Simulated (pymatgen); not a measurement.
# Powder pattern of PbAu₂

PbAu₂ is orthorhombic, space group Pbcn (No. 60). This is a computed pattern, not a measured one: kinematic X-ray intensities for X-rays of 0.4959 Å from 1° to 13°, with the atoms at rest and neutral spherical atoms. Lines under 2 % of the strongest are left out.

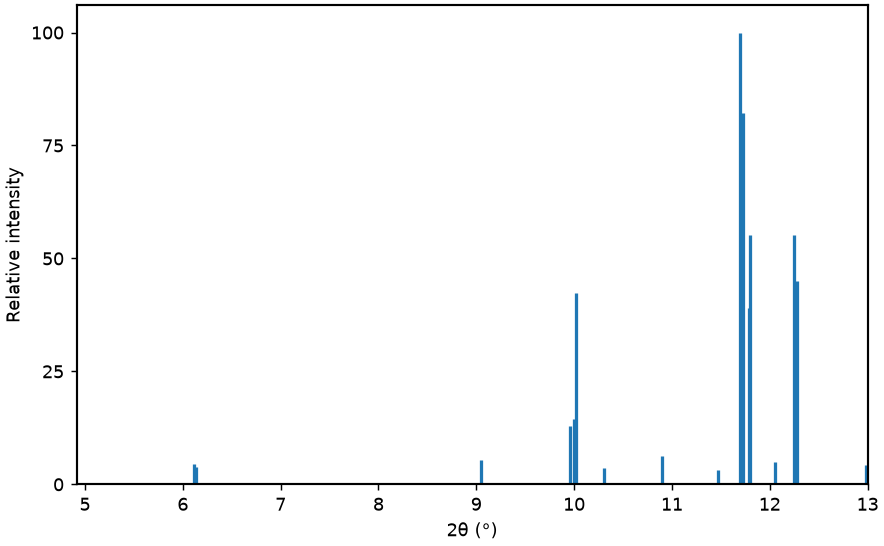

## Exercises

1. Where would the line at 12.25° stand with Mo Kα radiation (0.71073 Å)?
2. What d belongs to the highest line, at 2θ = 11.70°?

## Answers

1. The spacing stays at 2.324 Å, so sin θ = 0.71073 / (2 × 2.324) = 0.1529 and 2θ = 17.6°.
2. d = λ / (2 sin θ) = 0.4959 / (2 × sin 5.850°) = 2.433 Å; the planes are (114).

Measured cost: 1.2 s on 1 thread of Arm Neoverse V2, shared host (pymatgen, X-ray powder pattern, PbAu2).
